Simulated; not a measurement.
# H₂O (singlet): one geometry, many settings at distance O1–H2 = 2.065 Å

What do other methods and options give for H₂O (singlet) at this geometry, and how long do they take?

Program: an electronic-structure code, Gaussian basis. Level of theory: the settings change from run to run. These are calculated values, not measurements.

21 further runs of the same task are left out: 12 that didn't finish, 9 set aside as unsound or not needed.

## (1) What is computed

The geometry derives from a PBE0/def2-TZVP stationary point (not a proven minimum). One bond is set to the value named and the two fragments are kept rigid.

3 atoms, charge 0, spin multiplicity 1.

Atoms are counted from 1 here; the program's logs count them from 0.

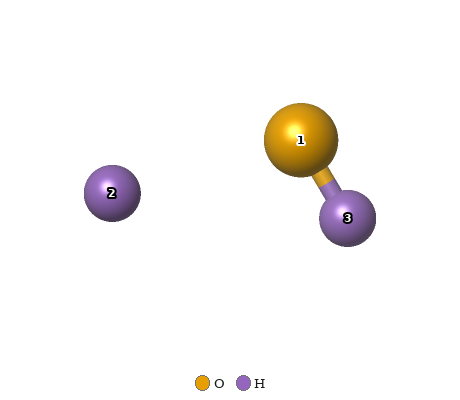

The geometry (oxygen amber, hydrogen purple); atoms are numbered from 1 in the order of the file.

## (2) CISD/STO-3G

Contents of in.yaml:

```yaml
crystal:
  periodic: [false, false, false]
  atoms:
    - {symbol: O, position_ang: [0.000000, -0.102945, 0.049089]}
    - {symbol: H, position_ang: [0.000000, 1.153294, -1.589840]}
    - {symbol: H, position_ang: [0.000000, 0.480783, 0.810639]}
basis:
  gaussian: {orbitals: STO-3G}
correlation: {active_space: {ras: {orbitals: [5, 0, 2], electrons: 10, max_holes: 2, max_particles: 2}, fixed_orbitals: true}}
```

Launch:

```sh
$ dft run in.yaml --threads 1 --pin off --events-out ev --progress --plain --max-ram 2393MiB
```

What it wrote:

```text
Functional definition: HF
  name "HF"
  cite "Fock, Z. Phys. 61, 126 (1930) doi:10.1007/BF01340294"
  parent pbe
  exchange = exact_x
  correlation = 0
90 factors; integrals over basis functions are off by at most 1.1e-5 eV
mean field evaluation 1: about -2025.2469 eV, gradient 3.0e1 eV
mean field evaluation 2: about -2025.2586 eV, gradient 3.0e1 eV
mean field evaluation 4: about -2031.4159 eV, gradient 1.7e0 eV
mean field evaluation 8: about -2031.4231 eV, gradient 1.7e-3 eV
mean field -2031.42308491 eV, -74.6534214223 hartree, gradient 3.8e-6 eV, S^2 0.000000; 0 other end points of the search recorded, 0 dependent functions left out
reference -2031.42308491 eV, -74.6534214223 hartree; 5, 5 occupied and 2, 2 virtual orbitals, 90 factors
state -2036.98701701 eV, -74.8578921558 hartree
Total energy: -2036.98701701 eV, -74.8578921558 hartree
```

Run time: 0.06 s. Hardware: 1 thread of Arm Neoverse V2, shared host.

From the report: 97 determinants.

## (3) BCCD on RHF/cc-pVTZ

Contents of in.yaml:

```yaml
crystal:
  periodic: [false, false, false]
  atoms:
    - {symbol: O, position_ang: [0.000000, -0.102945, 0.049089]}
    - {symbol: H, position_ang: [0.000000, 1.153294, -1.589840]}
    - {symbol: H, position_ang: [0.000000, 0.480783, 0.810639]}
basis:
  gaussian: {orbitals: cc-pVTZ}
magnetization: {spin_polarized: false}
correlation: {method: bccd, electrons: outside_noble_gas, diis_vectors: 1}
output: {forces: true}
```

The command is unchanged.

What it wrote:

```text
Functional definition: HF
  name "HF"
  cite "Fock, Z. Phys. 61, 126 (1930) doi:10.1007/BF01340294"
  parent pbe
  exchange = exact_x
  correlation = 0
327 factors; integrals over basis functions are off by at most 1.5e-3 eV
mean field evaluation 1: about -2057.3405 eV, gradient 4.5e1 eV
mean field evaluation 2: about -2057.3403 eV, gradient 4.5e1 eV
mean field evaluation 4: about -2062.8300 eV, gradient 5.3e0 eV
mean field evaluation 8: about -2062.9670 eV, gradient 1.7e-1 eV
mean field evaluation 16: about -2054.7998 eV, gradient 6.4e1 eV
mean field -2062.96713369 eV, -75.8126438337 hartree, gradient 7.4e-7 eV, S^2 0.000000; 0 other end points of the search recorded, 0 dependent functions left out; unrestricted orbitals would lower it
mean field evaluation 32: about -2063.9416 eV, gradient 9.0e0 eV
unrestricted determinant -2065.91812833 eV, -75.9210908865 hartree, S^2 0.9341
1 core orbitals not correlated: weight in the atoms' cores, before any rotation towards them, 1.000 or more for the frozen orbitals, at most 0.000 for the correlated occupied ones
reference -2062.96713369 eV, -75.8126438337 hartree; 4, 4 occupied and 53, 53 virtual orbitals, 327 factors
second order -8.37174307 eV of doubles, -0.00000000 eV of singles
cycle   1  -8.05771915 eV  change   -5.7e-1 eV  update   9.9e-2
cycle   2  -8.43275345 eV  change   -3.8e-1 eV  update   6.3e-2
cycle   3  -8.71269265 eV  change   -2.8e-1 eV  update   4.2e-2
cycle   4  -8.79205015 eV  change   -7.9e-2 eV  update   2.3e-2
cycle   5  -8.80765900 eV  change   -1.6e-2 eV  update   1.5e-2
cycle   6  -8.83178870 eV  change   -2.4e-2 eV  update   9.6e-3
cycle   7  -8.86549711 eV  change   -3.4e-2 eV  update   6.7e-3
cycle   8  -8.87760756 eV  change   -1.2e-2 eV  update   4.3e-3
cycle   9  -8.87929057 eV  change   -1.7e-3 eV  update   2.9e-3
cycle  10  -8.88276830 eV  change   -3.5e-3 eV  update   2.0e-3
cycle  11  -8.88771494 eV  change   -4.9e-3 eV  update   1.5e-3
cycle  12  -8.89011905 eV  change   -2.4e-3 eV  update   1.0e-3
cycle  13  -8.88995282 eV  change    1.7e-4 eV  update   7.3e-4
cycle  14  -8.89036431 eV  change   -4.1e-4 eV  update   5.5e-4
cycle  15  -8.89089863 eV  change   -5.3e-4 eV  update   4.2e-4
cycle  16  -8.89128587 eV  change   -3.9e-4 eV  update   2.9e-4
cycle  17  -8.89121641 eV  change    6.9e-5 eV  update   2.0e-4
cycle  18  -8.89126880 eV  change   -5.2e-5 eV  update   1.5e-4
cycle  19  -8.89132284 eV  change   -5.4e-5 eV  update   1.1e-4
cycle  20  -8.89138392 eV  change   -6.1e-5 eV  update   7.7e-5
cycle  21  -8.89137122 eV  change    1.3e-5 eV  update   4.8e-5
cycle  22  -8.89138047 eV  change   -9.2e-6 eV  update   3.6e-5
cycle  23  -8.89138985 eV  change   -9.4e-6 eV  update   2.5e-5
cycle  24  -8.89140431 eV  change   -1.4e-5 eV  update   1.8e-5
cycle  25  -8.89140189 eV  change    2.4e-6 eV  update   9.9e-6
cycle  26  -8.89140389 eV  change   -2.0e-6 eV  update   7.3e-6
cycle  27  -8.89140497 eV  change   -1.1e-6 eV  update   4.7e-6
cycle  28  -8.89140975 eV  change   -4.8e-6 eV  update   3.3e-6
cycle  29  -8.89140846 eV  change    1.3e-6 eV  update   1.5e-6
cycle  30  -8.89140862 eV  change   -1.6e-7 eV  update   1.1e-6
cycle  31  -8.89140849 eV  change    1.4e-7 eV  update   6.4e-7
WARN: the results are in doubt because among natural orbitals full CI differs from the method by -0.141 eV
the calculation of the forces begins
Total energy: -2071.85854217 eV, -76.1393970687 hartree
Atom 0 at     0.000000    -0.102945     0.049089 Å, force    -0.000000     0.557702    -1.979131 eV/Å
Atom 1 at     0.000000     1.153294    -1.589840 Å, force     0.000000    -1.205012     1.951804 eV/Å
Atom 2 at     0.000000     0.480783     0.810639 Å, force     0.000000     0.647310     0.027328 eV/Å
Dipole moment:    -0.000000     0.306890     0.121074 e Å
In doubt: among natural orbitals full CI differs from the method by -0.141 eV
```

It took 2.8 s on 1 thread of Arm Neoverse V2, shared host.

From the report: correlation -8.8914 eV; largest double amplitude 0.41. Mind the lines of doubt at the end of the log.

## (4) BCCD/STO-3G

Contents of in.yaml:

```yaml
crystal:
  periodic: [false, false, false]
  atoms:
    - {symbol: O, position_ang: [0.000000, -0.102945, 0.049089]}
    - {symbol: H, position_ang: [0.000000, 1.153294, -1.589840]}
    - {symbol: H, position_ang: [0.000000, 0.480783, 0.810639]}
basis:
  gaussian: {orbitals: STO-3G}
magnetization: {spin_polarized: true, initial_magnetization: 0}
hamiltonian: {xc: {name: PBE}, pseudopotentials: {relativity: none}}
correlation: {method: bccd, electrons: outside_noble_gas}
output: {forces: true}
```

Same command.

What it wrote:

```text
Functional definition: PBE
  name "PBE"
  cite "Perdew, Burke & Ernzerhof, Phys. Rev. Lett. 77, 3865 (1996) doi:10.1103/PhysRevLett.77.3865"
  parent pbe
  parameter kappa = 0.804
  parameter beta = 0.06672455060314922
  exchange = pbe_x(kappa = kappa, mu = beta*pi^2/3)
  correlation = pbe_c(beta = beta)
90 factors; integrals over basis functions are off by at most 1.1e-5 eV
mean field evaluation 1: about -2040.2527 eV, gradient 1.4e1 eV
mean field evaluation 2: about -2040.2273 eV, gradient 1.4e1 eV
mean field evaluation 4: about -2030.9870 eV, gradient 2.3e1 eV
mean field evaluation 8: about -2041.7920 eV, gradient 3.9e-2 eV
mean field evaluation 16: about -2041.8596 eV, gradient 1.4e0 eV
mean field evaluation 32: about -2042.2709 eV, gradient 2.2e-1 eV
mean field evaluation 64: about -2041.8608 eV, gradient 1.6e-5 eV
mean field evaluation 96: about -2035.0900 eV, gradient 8.3e0 eV
mean field -2042.27565090 eV, -75.0522458663 hartree, gradient 8.3e-7 eV, S^2 0.731193; 11 other end points of the search recorded, 0 dependent functions left out
1 core orbitals not correlated: weight in the atoms' cores, before any rotation towards them, 1.000 or more for the frozen orbitals, at most 0.000 for the correlated occupied ones
reference -2035.44298830 eV, -74.8011501474 hartree; 4, 4 occupied and 2, 2 virtual orbitals, 90 factors
second order -0.64577381 eV of doubles, -0.45856971 eV of singles
cycle   1  -1.41649572 eV  change   -2.9e-1 eV  update   5.0e-2
cycle   2  -1.50458020 eV  change   -8.8e-2 eV  update   2.0e-2
cycle   3  -1.51269919 eV  change   -8.1e-3 eV  update   8.0e-3
cycle   4  -1.51555553 eV  change   -2.9e-3 eV  update   7.6e-3
cycle   5  -1.52664650 eV  change   -1.1e-2 eV  update   7.5e-3
cycle   6  -1.57091814 eV  change   -4.4e-2 eV  update   7.4e-3
cycle   7  -1.59323109 eV  change   -2.2e-2 eV  update   8.1e-3
cycle   8  -1.48983764 eV  change    1.0e-1 eV  update   9.0e-3
cycle   9  -2.86212763 eV  change    -1.4e0 eV  update   2.3e-2
cycle  10  -1.51430932 eV  change     1.3e0 eV  update   1.2e-1
cycle  11  -1.53229786 eV  change   -1.8e-2 eV  update   1.8e-2
cycle  12  -1.52851276 eV  change    3.8e-3 eV  update   1.5e-2
cycle  13  -1.53029343 eV  change   -1.8e-3 eV  update   1.6e-2
cycle  14  -1.52918858 eV  change    1.1e-3 eV  update   1.6e-2
cycle  15  -1.52695126 eV  change    2.2e-3 eV  update   1.5e-2
cycle   1  -1.55410381 eV  update   1.4e-2
cycle   2  -1.56365664 eV  change   -9.6e-3 eV  update   7.5e-3
cycle   3  -1.56722183 eV  change   -3.6e-3 eV  update   6.9e-3
cycle   4  -1.57155096 eV  change   -4.3e-3 eV  update   6.9e-3
cycle   5  -2.13718697 eV  change   -5.7e-1 eV  update   6.9e-3
cycle   6  -1.49616282 eV  change    6.4e-1 eV  update   6.2e-2
cycle   7  -1.50552318 eV  change   -9.4e-3 eV  update   2.3e-2
cycle   8  -1.55763439 eV  change   -5.2e-2 eV  update   1.5e-2
cycle   9  -1.50450393 eV  change    5.3e-2 eV  update   1.0e-2
cycle  10  -1.63259736 eV  change   -1.3e-1 eV  update   7.7e-3
cycle  11  -7.49811223 eV  change    -5.9e0 eV  update   7.4e-3
cycle  12  -1.68696098 eV  change     5.8e0 eV  update   4.2e-1
cycle  13  -1.50382723 eV  change    1.8e-1 eV  update   1.2e-2
cycle  14  -1.52007586 eV  change   -1.6e-2 eV  update   1.8e-2
cycle  15  -1.53293565 eV  change   -1.3e-2 eV  update   1.6e-2
cycle  16  -1.56178573 eV  change   -2.9e-2 eV  update   1.4e-2
cycle  17  -1.58961127 eV  change   -2.8e-2 eV  update   1.0e-2
cycle  18  -1.57887315 eV  change    1.1e-2 eV  update   7.0e-3
cycle  19  -1.57745172 eV  change    1.4e-3 eV  update   8.1e-3
cycle  20  -1.58435194 eV  change   -6.9e-3 eV  update   8.2e-3
cycle  21  -1.46076424 eV  change    1.2e-1 eV  update   7.4e-3
cycle  22  -1.47222635 eV  change   -1.1e-2 eV  update   1.2e-2
cycle  23  -1.47906389 eV  change   -6.8e-3 eV  update   2.1e-2
cycle  24  -1.74621788 eV  change   -2.7e-1 eV  update   2.7e-2
cycle  25  -1.64972945 eV  change    9.6e-2 eV  update   1.7e-2
cycle  26  -1.95105102 eV  change   -3.0e-1 eV  update   6.6e-3
cycle  27  -1.64587273 eV  change    3.1e-1 eV  update   4.0e-2
cycle  28  -1.79398136 eV  change   -1.5e-1 eV  update   7.2e-3
cycle  29  -1.91671598 eV  change   -1.2e-1 eV  update   2.4e-2
cycle  30  -1.91491868 eV  change    1.8e-3 eV  update   3.8e-2
cycle  31  -1.85162410 eV  change    6.3e-2 eV  update   3.8e-2
cycle  32  -1.53486320 eV  change    3.2e-1 eV  update   3.2e-2
cycle  33  -1.52797312 eV  change    6.9e-3 eV  update   1.4e-2
cycle  34  -1.51848908 eV  change    9.5e-3 eV  update   1.5e-2
cycle  35  -1.52373518 eV  change   -5.2e-3 eV  update   1.7e-2
cycle  36  -1.52458051 eV  change   -8.5e-4 eV  update   1.5e-2
cycle  37  -1.52556690 eV  change   -9.9e-4 eV  update   1.5e-2
cycle  38  -1.50912890 eV  change    1.6e-2 eV  update   1.6e-2
cycle  39  -1.61949734 eV  change   -1.1e-1 eV  update   7.9e-3
cycle  40  -2.47139411 eV  change   -8.5e-1 eV  update   5.8e-3
cycle  41  -2.46300887 eV  change    8.4e-3 eV  update   8.8e-2
cycle  42  -2.24882362 eV  change    2.1e-1 eV  update   8.5e-2
cycle  43  -2.54957566 eV  change   -3.0e-1 eV  update   6.7e-2
cycle  44  -2.50365981 eV  change    4.6e-2 eV  update   9.1e-2
cycle  45  -2.20661480 eV  change    3.0e-1 eV  update   8.9e-2
cycle  46  -1.67449465 eV  change    5.3e-1 eV  update   6.1e-2
cycle  47  -2.01448971 eV  change   -3.4e-1 eV  update   8.6e-3
cycle  48  -1.64541372 eV  change    3.7e-1 eV  update   5.2e-2
cycle  49  -1.61461187 eV  change    3.1e-2 eV  update   1.2e-2
cycle  50  -1.55531529 eV  change    5.9e-2 eV  update   8.6e-3
cycle  51  -1.56004173 eV  change   -4.7e-3 eV  update   8.1e-3
cycle  52  -1.55919538 eV  change    8.5e-4 eV  update   9.2e-3
cycle  53  -1.54436711 eV  change    1.5e-2 eV  update   9.2e-3
cycle  54  -1.51969601 eV  change    2.5e-2 eV  update   1.2e-2
cycle  55  -1.57229667 eV  change   -5.3e-2 eV  update   1.7e-2
cycle  56  -1.56112903 eV  change    1.1e-2 eV  update   1.0e-2
cycle  57  -2.77649429 eV  change    -1.2e0 eV  update   1.2e-2
cycle  58  -1.51395279 eV  change     1.3e0 eV  update   9.2e-2
cycle  59  -1.49628000 eV  change    1.8e-2 eV  update   1.4e-2
cycle  60  -1.50096306 eV  change   -4.7e-3 eV  update   2.2e-2
cycle  61  -1.49860344 eV  change    2.4e-3 eV  update   2.2e-2
cycle  62  -1.52614447 eV  change   -2.8e-2 eV  update   2.2e-2
cycle  63  -1.54157174 eV  change   -1.5e-2 eV  update   1.8e-2
cycle  64  -1.62466504 eV  change   -8.3e-2 eV  update   1.5e-2
cycle  65  -1.60963317 eV  change    1.5e-2 eV  update   5.7e-3
cycle  66  -1.54976707 eV  change    6.0e-2 eV  update   6.9e-3
cycle  67  -1.50441298 eV  change    4.5e-2 eV  update   1.4e-2
cycle  68  -1.51568766 eV  change   -1.1e-2 eV  update   2.1e-2
cycle  69  -1.50922478 eV  change    6.5e-3 eV  update   1.9e-2
cycle  70  -1.46943371 eV  change    4.0e-2 eV  update   2.1e-2
cycle  71  -1.44910457 eV  change    2.0e-2 eV  update   2.6e-2
cycle  72  -1.37941725 eV  change    7.0e-2 eV  update   3.2e-2
cycle  73  -1.37577493 eV  change    3.6e-3 eV  update   3.9e-2
cycle  74  -1.27561090 eV  change    1.0e-1 eV  update   3.8e-2
cycle  75  -4.13839567 eV  change    -2.9e0 eV  update   4.5e-2
cycle  76  -1.63354317 eV  change     2.5e0 eV  update   1.5e-1
cycle  77  -1.51515407 eV  change    1.2e-1 eV  update   2.1e-2
cycle  78  -1.59094982 eV  change   -7.6e-2 eV  update   4.1e-2
cycle  79  -1.61402812 eV  change   -2.3e-2 eV  update   8.9e-3
cycle  80  -1.74562734 eV  change   -1.3e-1 eV  update   9.5e-3
cycle  81  -1.65779773 eV  change    8.8e-2 eV  update   2.1e-2
cycle  82  -1.63669713 eV  change    2.1e-2 eV  update   1.4e-2
cycle  83  -1.62180476 eV  change    1.5e-2 eV  update   5.5e-3
cycle  84  -1.94554650 eV  change   -3.2e-1 eV  update   1.3e-2
cycle  85  -3.20527162 eV  change    -1.3e0 eV  update   3.1e-2
cycle  86  -1.94661799 eV  change     1.3e0 eV  update   1.2e-1
cycle  87  -1.36301502 eV  change    5.8e-1 eV  update   3.1e-2
cycle  88  -1.78089624 eV  change   -4.2e-1 eV  update   7.5e-2
cycle  89  -1.78298859 eV  change   -2.1e-3 eV  update   1.6e-2
cycle  90  -1.81432757 eV  change   -3.1e-2 eV  update   1.6e-2
cycle  91  -1.79045909 eV  change    2.4e-2 eV  update   1.9e-2
cycle  92  -1.78062353 eV  change    9.8e-3 eV  update   1.7e-2
cycle  93  -1.79887466 eV  change   -1.8e-2 eV  update   1.6e-2
cycle  94  -1.80056294 eV  change   -1.7e-3 eV  update   1.8e-2
cycle  95  -1.73276623 eV  change    6.8e-2 eV  update   1.8e-2
cycle  96  -1.83065528 eV  change   -9.8e-2 eV  update   1.1e-2
cycle  97  -1.65628066 eV  change    1.7e-1 eV  update   1.7e-2
cycle  98  -1.72875209 eV  change   -7.2e-2 eV  update   4.5e-3
cycle  99  -1.83973271 eV  change   -1.1e-1 eV  update   5.7e-3
cycle 100  -1.81691514 eV  change    2.3e-2 eV  update   1.3e-2
cycle 101  -2.01345133 eV  change   -2.0e-1 eV  update   1.1e-2
cycle 102  -1.80384098 eV  change    2.1e-1 eV  update   2.2e-2
cycle 103  -1.96113041 eV  change   -1.6e-1 eV  update   9.0e-3
cycle 104  -2.01627502 eV  change   -5.5e-2 eV  update   2.0e-2
cycle 105  -1.67269628 eV  change    3.4e-1 eV  update   2.3e-2
cycle 106  -1.63263664 eV  change    4.0e-2 eV  update   3.8e-3
cycle 107  -2.12964004 eV  change   -5.0e-1 eV  update   6.1e-3
cycle 108  -1.67065347 eV  change    4.6e-1 eV  update   2.4e-2
cycle 109  -1.69322807 eV  change   -2.3e-2 eV  update   3.9e-3
cycle 110  -1.67083505 eV  change    2.2e-2 eV  update   3.7e-3
cycle 111  -1.65934614 eV  change    1.1e-2 eV  update   4.2e-3
cycle 112  -1.61597253 eV  change    4.3e-2 eV  update   4.5e-3
cycle 113  -1.68873643 eV  change   -7.3e-2 eV  update   7.3e-3
cycle 114  -1.52593323 eV  change    1.6e-1 eV  update   3.3e-3
cycle 115  -1.73243481 eV  change   -2.1e-1 eV  update   1.4e-2
cycle 116  -1.59211591 eV  change    1.4e-1 eV  update   3.6e-3
cycle 117  -1.69886292 eV  change   -1.1e-1 eV  update   9.5e-3
cycle 118  -1.71328492 eV  change   -1.4e-2 eV  update   1.1e-2
cycle 119  -2.34505483 eV  change   -6.3e-1 eV  update   3.5e-3
cycle 120  -1.98503668 eV  change    3.6e-1 eV  update   3.7e-2
cycle 121  -2.16684879 eV  change   -1.8e-1 eV  update   1.8e-2
cycle 122  -2.28101653 eV  change   -1.1e-1 eV  update   2.8e-2
cycle 123  -2.14258709 eV  change    1.4e-1 eV  update   3.2e-2
cycle 124  -2.18989829 eV  change   -4.7e-2 eV  update   2.6e-2
cycle 125  -2.26792263 eV  change   -7.8e-2 eV  update   2.9e-2
cycle 126  -2.29585924 eV  change   -2.8e-2 eV  update   3.2e-2
cycle 127  -1.67806134 eV  change    6.2e-1 eV  update   3.3e-2
cycle 128  -1.73470445 eV  change   -5.7e-2 eV  update   3.6e-3
cycle 129  -1.70583886 eV  change    2.9e-2 eV  update   2.0e-3
cycle 130  -1.71815538 eV  change   -1.2e-2 eV  update   2.6e-3
cycle 131  -1.72035326 eV  change   -2.2e-3 eV  update   2.3e-3
cycle 132  -1.72762908 eV  change   -7.3e-3 eV  update   2.4e-3
cycle 133  -1.77422400 eV  change   -4.7e-2 eV  update   2.2e-3
cycle 134  -1.82262348 eV  change   -4.8e-2 eV  update   2.6e-3
cycle 135  -2.05859860 eV  change   -2.4e-1 eV  update   4.1e-3
cycle 136  -2.56931276 eV  change   -5.1e-1 eV  update   1.2e-2
cycle 137  -1.89993595 eV  change    6.7e-1 eV  update   2.8e-2
cycle 138  -1.85614706 eV  change    4.4e-2 eV  update   7.7e-3
cycle 139  -1.95780622 eV  change   -1.0e-1 eV  update   6.3e-3
cycle 140  -1.86816254 eV  change    9.0e-2 eV  update   9.4e-3
cycle 141  -1.68698696 eV  change    1.8e-1 eV  update   5.9e-3
cycle 142  -1.75062612 eV  change   -6.4e-2 eV  update   3.3e-3
cycle 143  -1.73731464 eV  change    1.3e-2 eV  update   2.1e-3
cycle 144  -1.74706860 eV  change   -9.8e-3 eV  update   2.1e-3
cycle 145  -1.75971118 eV  change   -1.3e-2 eV  update   2.5e-3
cycle 146  -1.83712656 eV  change   -7.7e-2 eV  update   1.9e-3
cycle 147  -1.77852098 eV  change    5.9e-2 eV  update   3.7e-3
cycle 148  -1.77913452 eV  change   -6.1e-4 eV  update   1.7e-3
cycle 149  -1.84096887 eV  change   -6.2e-2 eV  update   1.8e-3
cycle 150  -1.87854041 eV  change   -3.8e-2 eV  update   3.9e-3
cycle 151  -1.86875364 eV  change    9.8e-3 eV  update   5.3e-3
cycle 152  -1.84068739 eV  change    2.8e-2 eV  update   4.9e-3
cycle 153  -2.08957470 eV  change   -2.5e-1 eV  update   4.0e-3
cycle 154  -1.73818799 eV  change    3.5e-1 eV  update   1.3e-2
cycle 155  -1.74379281 eV  change   -5.6e-3 eV  update   1.5e-3
cycle 156  -1.74496788 eV  change   -1.2e-3 eV  update   1.5e-3
cycle 157  -1.79120675 eV  change   -4.6e-2 eV  update   1.3e-3
cycle 158  -1.78907719 eV  change    2.1e-3 eV  update   1.4e-3
cycle 159  -1.77510081 eV  change    1.4e-2 eV  update   1.3e-3
cycle 160  -1.76819047 eV  change    6.9e-3 eV  update   1.0e-3
cycle 161  -1.87891060 eV  change   -1.1e-1 eV  update   9.5e-4
cycle 162  -1.81682709 eV  change    6.2e-2 eV  update   4.1e-3
cycle 163  -1.91567809 eV  change   -9.9e-2 eV  update   2.2e-3
cycle 164  -1.93596050 eV  change   -2.0e-2 eV  update   5.2e-3
cycle 165  -1.77333486 eV  change    1.6e-1 eV  update   5.8e-3
cycle 166  -1.75681055 eV  change    1.7e-2 eV  update   6.8e-4
cycle 167  -1.75286398 eV  change    3.9e-3 eV  update   6.8e-4
cycle 168  -1.74977780 eV  change    3.1e-3 eV  update   9.7e-4
cycle 169  -1.75333634 eV  change   -3.6e-3 eV  update   1.0e-3
cycle 170  -1.75564080 eV  change   -2.3e-3 eV  update   1.0e-3
cycle 171  -1.75652699 eV  change   -8.9e-4 eV  update   1.0e-3
cycle 172  -1.75720276 eV  change   -6.8e-4 eV  update   8.6e-4
cycle 173  -1.75834860 eV  change   -1.1e-3 eV  update   8.7e-4
cycle 174  -1.79294003 eV  change   -3.5e-2 eV  update   7.1e-4
cycle 175  -1.80516860 eV  change   -1.2e-2 eV  update   1.0e-3
cycle 176  -1.80711713 eV  change   -1.9e-3 eV  update   1.5e-3
cycle 177  -1.79359567 eV  change    1.4e-2 eV  update   1.6e-3
cycle 178  -1.77727894 eV  change    1.6e-2 eV  update   1.0e-3
cycle 179  -1.77482659 eV  change    2.5e-3 eV  update   3.9e-4
cycle 180  -1.76824121 eV  change    6.6e-3 eV  update   3.2e-4
cycle 181  -1.76252733 eV  change    5.7e-3 eV  update   1.1e-4
cycle 182  -1.76689574 eV  change   -4.4e-3 eV  update   1.4e-4
cycle 183  -1.76628146 eV  change    6.1e-4 eV  update   4.0e-5
cycle 184  -1.76638929 eV  change   -1.1e-4 eV  update   8.6e-6
cycle 185  -1.76636865 eV  change    2.1e-5 eV  update   7.2e-7
cycle 186  -1.76638157 eV  change   -1.3e-5 eV  update   1.1e-6
cycle 187  -1.76638810 eV  change   -6.5e-6 eV  update   3.9e-7
cycle 188  -1.76638550 eV  change    2.6e-6 eV  update   2.6e-7
cycle 189  -1.76638577 eV  change   -2.7e-7 eV  update   1.1e-8
WARN: these amplitudes may be one of several solutions (largest doubles amplitude 0.65, level shift 0.00 eV)
the calculation of the forces begins
Total energy: -2037.20937407 eV, -74.8660636271 hartree
Atom 0 at     0.000000    -0.102945     0.049089 Å, force    -0.000000    -2.737609    -5.223936 eV/Å
Atom 1 at     0.000000     1.153294    -1.589840 Å, force     0.000000    -0.735627     1.191543 eV/Å
Atom 2 at     0.000000     0.480783     0.810639 Å, force     0.000000     3.473236     4.032393 eV/Å
Dipole moment:    -0.000000     0.163776     0.186889 e Å
```

It took 1.4 s on 1 thread of Arm Neoverse V2, shared host.

From the report: ⟨S²⟩ of the determinant 0.731 (pure singlet: 0.00); correlation -1.7664 eV; largest double amplitude 0.65. The determinant is far from a pure spin state, so its energy mixes those of several spin states (harmless only where they are near-degenerate, as at dissociation). The report flags that the cluster equations may have other roots.

(Continued in part 2 of 2.)
